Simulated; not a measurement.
# K_Al in SrAl₂S₄ by LDA and PBEsol

K on an Al site (K_Al) in SrAl₂S₄ (Cccm), in a supercell of 56 atoms, run with LDA and with PBEsol, both on PBEsol geometries, the first with 1 × 1 × 1 k-points, the second with 2 × 2 × 2 k-points. Chemical potentials are those of the pure elements in each functional. For Al that is the Al-rich limit. Other conditions shift all charge states alike, by an amount that depends on the compounds of K too. Each panel has its own valence edge at zero. The table lists the levels that lie inside the gap in both.

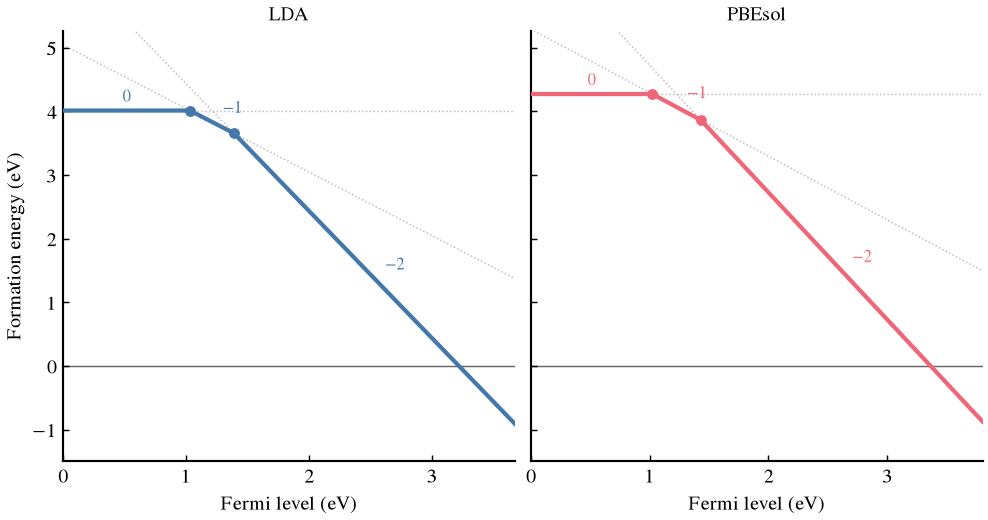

```
level above the valence edge (eV)   LDA  PBEsol
                          ε(0/−1)  1.03    1.02
                         ε(−1/−2)  1.39    1.43
                              gap  3.67    3.80
```

The gap opens from 3.67 eV in LDA to 3.80 eV in PBEsol. Through the gap the lowest state goes 0 → −1 → −2 in both. Of the levels inside both gaps, counted from each one's valence edge, ε(−1/−2) moves the most, up by 0.04 eV. Under these conditions the neutral defect costs 4.01 eV in LDA and 4.27 eV in PBEsol. The k-points differ too, so differences of a tenth of an eV needn't come from the functional. Charge states from 0 to −2 were run. Where a line runs below zero the crystal would take up the defect until the Fermi level has moved. Dotted lines continue the other charge states. The host's structure is taken as given; whether SrAl₂S₄ has it at room conditions isn't tested.

Unless a measurement is named, the values are calculated.

Measured cost of this study's runs, whether or not they are used above, all on 4 threads of Arm Neoverse V1, shared host:

| run | level | formula | atoms | charge | k-mesh | cutoff | runs | wall time |
| --- | --- | --- | --- | --- | --- | --- | --- | --- |
| relaxation of atoms | PBEsol | KSr8Al15S32 | 56 | -2 to 0 | 1×1×1 | 420 eV | 2 | 99 s to 3.7 min each |
| relaxation of atoms | PBEsol, spin-polarised | KSr8Al15S32 | 56 | -1 to 0 | 1×1×1 | 420 eV | 2 | 6 to 7.6 min each |
| relaxation of atoms | PBEsol | SrAl2S4 | 28 | 0 | 1×1×2 | 420 eV | 1 | 8.6 s |
| SCF and bands | PBEsol | SrAl2S4 | 14 | 0 | 6×6×3 | 420 eV | 2 | 1.9 to 2 min each |
| SCF, from a saved state | PBEsol | KSr8Al15S32 | 56 | -2 to 0 | 2×2×2 | 420 eV | 4 | 81 s to 1.7 min each |
| SCF and fields at the nuclei, from a saved state | PBEsol, spin-polarised | KSr8Al15S32 | 56 | -1 to 0 | 2×2×2 | 420 eV | 2 | 3 to 3.6 min each |
| SCF | PBEsol | SrAl2S4 | 28 | 0 | 2×2×4 | 420 eV | 1 | 21 s |
| place-levels (post-processing) | PBEsol | KSr8Al15S32 | 56 | 0 | – | – | 1 | 0.4 s |
| SCF | LDA | KSr8Al15S32 | 56 | -2 to 0 | 1×1×1 | 420 eV | 2 | 17 to 18 s each |
| SCF | LDA, spin-polarised | KSr8Al15S32 | 56 | -1 to 0 | 1×1×1 | 420 eV | 2 | 49 s each |
| SCF | LDA | SrAl2S4 | 28 | 0 | 1×1×2 | 420 eV | 1 | 6.2 s |
| SCF and bands | LDA | SrAl2S4 | 14 | 0 | 6×6×3 | 420 eV | 1 | 1.8 min |
| place-levels (post-processing) | LDA | KSr8Al15S32 | 56 | 0 | – | – | 1 | 0.25 s |

Each time is that of one step. Some steps read the files of earlier runs, which need not all be listed here.
